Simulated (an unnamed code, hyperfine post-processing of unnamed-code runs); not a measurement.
## Where the muon stops in LaCl3

Aim: the sites at which an implanted muon comes to rest in LaCl3, and what a muon-spin experiment would see there. The muon is a hydrogen atom in the runs.

Method: DFT, PBE, plane-wave PAW, PAW set soft_2, collinear spin, scalar-relativistic, in the unnamed code.

## 1. The structure

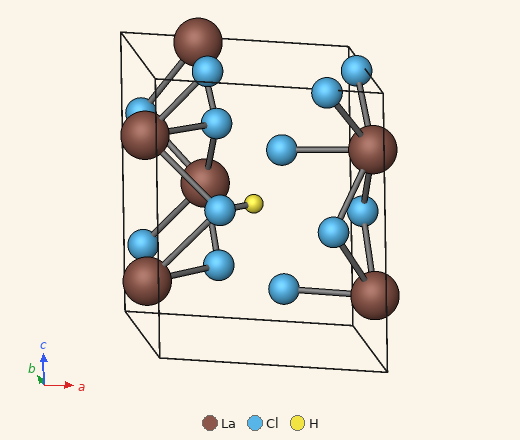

Start, viewed slightly off an axis; lanthanum brown, chlorine blue, hydrogen yellow. Some periodic images of atoms are drawn too.

The cell holds 17 atoms: 4 La, 12 Cl and 1 H. Cell: a = 7.544 Å, b = 7.544 Å, c = 8.743 Å, α = 90.0°, β = 90.0°, γ = 120.0°. It derives from LaCl3. Nearest the centre at fractional (0.822, 0.860, 0.140): H17 at 0.24 Å, Cl5 at 1.20 Å, Cl9 at 3.09 Å, Cl15 at 3.11 Å, Cl10 at 3.27 Å, Cl16 at 3.28 Å, Cl11 at 3.46 Å, Cl13 at 3.49 Å.

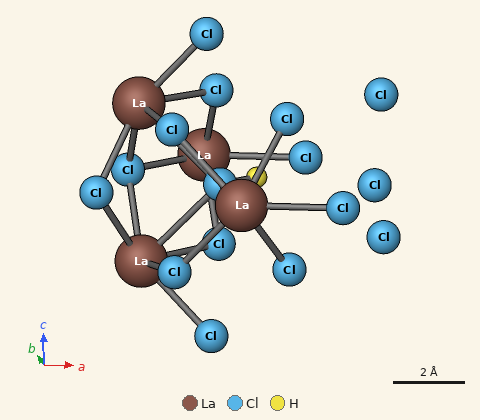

The atoms within 5 Å of the centre. Bonds to atoms that aren't drawn are left out.

## 2. Start at (0.825, 0.890, 0.130), neutral cell

The electron is added to the relaxed positive state, to see whether it binds there.

The input, input.yaml:

```yaml
crystal:
  lattice:
    - [3.77200621, -6.5333064, 0.0]
    - [3.77200621, 6.5333064, 0.0]
    - [0.0, 0.0, 8.74336148]
  atoms:
    - { symbol: La, position: [0.6751842523, 0.310703751, 0.125732642] }
    - { symbol: La, position: [0.6569796337, 0.33304608, 0.6256518718] }
    - { symbol: La, position: [0.3178192254, 0.6643255215, 0.3869277332] }
    - { symbol: La, position: [0.3177224418, 0.6649986402, 0.8640787682] }
    - { symbol: Cl, position: [0.650558215, 0.719109008, 0.1258734533] }
    - { symbol: Cl, position: [0.6013517299, 0.6930619221, 0.6256061589] }
    - { symbol: Cl, position: [0.3987760182, 0.3146266714, 0.3618603061] }
    - { symbol: Cl, position: [0.3993767051, 0.3156250087, 0.8898231232] }
    - { symbol: Cl, position: [0.6941806805, 0.0757181103, 0.379538873] }
    - { symbol: Cl, position: [0.6940368037, 0.0759531406, 0.8716239681] }
    - { symbol: Cl, position: [0.0986944534, 0.3892330944, 0.1255427942] }
    - { symbol: Cl, position: [0.0784024562, 0.3816066015, 0.625644975] }
    - { symbol: Cl, position: [0.3050550407, 0.904540081, 0.1256569314] }
    - { symbol: Cl, position: [0.290017951, 0.9186122959, 0.6254616704] }
    - { symbol: Cl, position: [0.9093975388, 0.6041766366, 0.3746174886] }
    - { symbol: Cl, position: [0.909370102, 0.604309173, 0.876643831] }
    - { symbol: H, position: [0.8249667523, 0.8903742638, 0.1297754116], spin: 0.8 }
magnetization:
  spin_polarized: true
kpoints:
  mp_grid: { grid: [2, 2, 2] }
scf:
  lower_state_search: "off"
  occupations: { method: fermi_dirac, width: 0.02 }
hamiltonian:
  xc: pbe
output:
  efg:
    contact_densities: true
    quadrupole_moments_barn: { La: 0.206, Cl: -0.08112 }
  forces: true
# [... lines on directions and stored grids left out ...]
relax:
  f_tol: 0.03
  max_steps: 35
```

On the command line:

```sh
dft run input.yaml --threads 2 --pin off --max-ram 5120MiB --backend cpu --events-out ev --progress --plain --runs-dir out
```

Planned after this: the sites together.

**Question.** What will these runs give for the lowest site found, positive muon?

The positive muon binds to one Cl at 1.38 Å. The lowest neutral state keeps 103 % of free muonium's measured coupling (4463 MHz, which PBE overshoots by a few per cent), a compact atom in a cage. In zero field the polarisation of the positive muon would relax on a scale of 1/Δ = 6.3 μs.

- lowest site found, positive muon: Cl 1.38, Cl 1.87 Å; Δ 0.158 μs⁻¹
- lowest site found, muonium: Cl 2.88, Cl 2.88 Å; A_iso 4618 MHz

Free of nuclear spins, muonium would precess near 14 MHz per mT in a weak transverse field; couplings to neighbouring nuclei split and damp that line. Only a few starting points were tried, so a lower site may exist. The muon is held at rest: its zero-point motion, several tenths of an eV, can reorder sites and changes contact couplings. A charged cell sits in a uniform background, and the muon's images lie only 7.5 Å apart, which can shift site energies by tenths of an eV. Semilocal functionals tend to spread the electron of a neutral centre too far.

The run (unnamed code, relaxation of atoms and fields at the nuclei, PBE, spin-polarised, La4HCl12, 17 atoms, k-mesh 2×2×2, cutoff 420 eV) took 8.1 min on 2 threads of Arm Neoverse V1, shared host.

[Logs are printed without paths, hosts, clocks, repeated set-up lines and the standing remarks that a program may print on its own settings, such as how far it seeks lower states.]

[Hosts, paths, dates, database ids (printed as entryN), source tags and the programs' standing remarks are cut or masked in the printed files.]
